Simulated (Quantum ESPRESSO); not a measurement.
# AlAs: pressure against volume, fitted and tested on a withheld row

System: AlAs, 1 Al and 1 As in the cell, space group F-43m. From the study “AlAs (F-43m): phonons against volume”.

Method: DFT PBE, scalar-relativistic, plane waves, GBRV ultrasoft pseudopotentials (Quantum ESPRESSO 7.5). Settings shared by all rows: cutoff 40 Ry, 8×8×8 k-mesh, fixed occupations, SCF threshold 1.00e-12 Ry. The supercell is 10 Å across at its narrowest and was not tested against a larger one: only its own wavevectors are exact, and acoustic branches between them, with the entropy at low temperature, can be off.

Each row is one run; the cell is scaled evenly and the fractional positions agree within 0.0002.

Results; the value marked ? is withheld (times on 4 MPI ranks of Intel Xeon 6975P-C (Granite Rapids), shared host):

```
volume (Å³/atom)  pressure (GPa)   time
          22.854           2.193    3 s
          23.207           1.055  3.2 s
          23.561           0.004  3.1 s
          23.914               ?  4.1 s
          24.267          -1.860  3.2 s
          24.739          -2.946  3.1 s
```

Q: Choose a law, fit it, and give the withheld pressure (volume = 23.914 Å³/atom).

**Law.** The bulk modulus is B = −dP/d ln V, and it changes with volume, so the pressure is fitted as a parabola in u = ln(V/23.914). In symbols, P = c0 + c1 u + c2 u², with pressure in GPa.

**Fit.** Least squares on 5 rows gives c0 = -0.96722, c1 = -63.1706 and c2 = 143.346.

```
volume (Å³/atom)          u  computed      fit  computed − fit
          22.854  -0.045338     2.193   2.1915          0.0015
          23.207   -0.03001     1.055   1.0576         -0.0026
          23.561  -0.014871     0.004   0.0039          0.0001
          24.267   0.014653    -1.860  -1.8621          0.0021
          24.739   0.033917    -2.946  -2.9449         -0.0011
```

At V = 23.914, where u = 0, the slope gives B = −dP/d ln V = 63.2 GPa. The fit crosses zero pressure at u = -0.0148, V = 23.56 Å³/atom.

**Prediction.** At volume = 23.914 Å³/atom, u = 0, so the law predicts -0.9672 GPa. The computed value is -0.965 GPa, 0.0022 above the prediction (0.2 % of it). The row lies between fitted rows, so this is an interpolation. The miss is 1.3 times the rms residual of the fit, 0.0017.

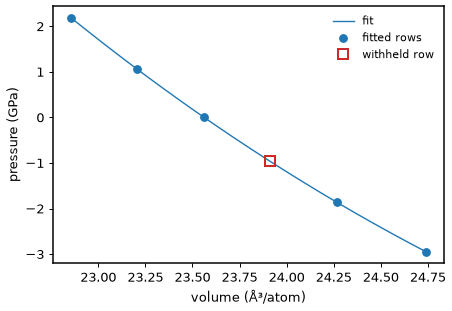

The rows, the fitted law and the withheld row.

[Logs are printed without paths, hosts, clocks, repeated set-up lines and the standing remarks that a program may print on its own settings, such as how far it seeks lower states.]

[Hosts, paths, dates, database ids (printed as entryN), source tags and the programs' standing remarks are cut or masked in the printed files.]

[A step with changed settings may run another functional than the one named; its input shows which.]
